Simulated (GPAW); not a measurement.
# A spectrum of GaP on a coarse and a fine mesh

GaP in the cubic space group F4̄3m; a = 5.451 Å. Two runs with PBE in GPAW differ in the mesh of k-points. The plot shows ε₂, with Lorentzian lines of 0.30 eV full width. The finer run also keeps more bands (38 against 26), which lie too high to show in the plot.

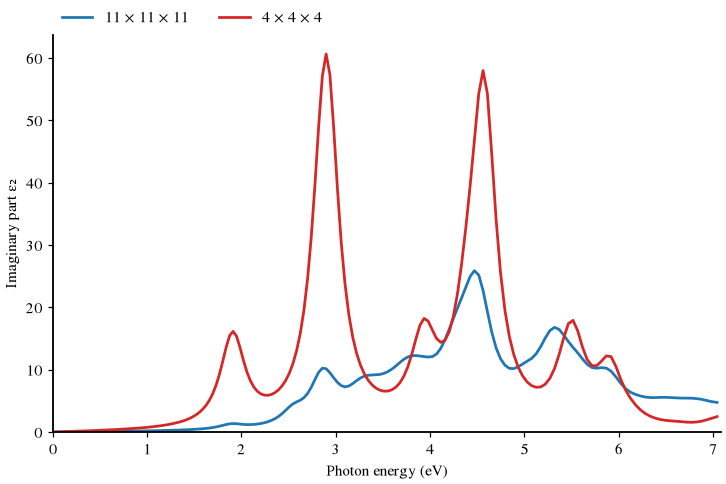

The two curves differ by up to 83 % of the tallest peak. The coarse mesh has peaks at 1.9, 2.9 and 4.6 eV where the fine one gives less than two thirds of the height. With few points each transition shows as a line of its own, so such peaks belong largely to the sampling, not to the crystal.

Values given without a source come from calculations.

Wall times in the study that this comes from, which may hold more runs than are used here (GPAW, PBE, GaP, 2 atoms, cutoff 500 eV), all on 1 thread of Arm Neoverse V1, shared host:

| run | k-mesh | local-field cutoff | wall time |
| --- | --- | --- | --- |
| SCF | 7×7×7 | – | 3.8 s |
| states at fixed density | 11×11×11 | – | 55 s |
| dielectric function | 11×11×11 | 60 eV | 5.6 s |
| states at fixed density | 4×4×4 | – | 4.5 s |
| dielectric function | 4×4×4 | 60 eV | 2.7 s |

Each time is that of one step. Some steps read the files of earlier runs, which need not all be listed here.
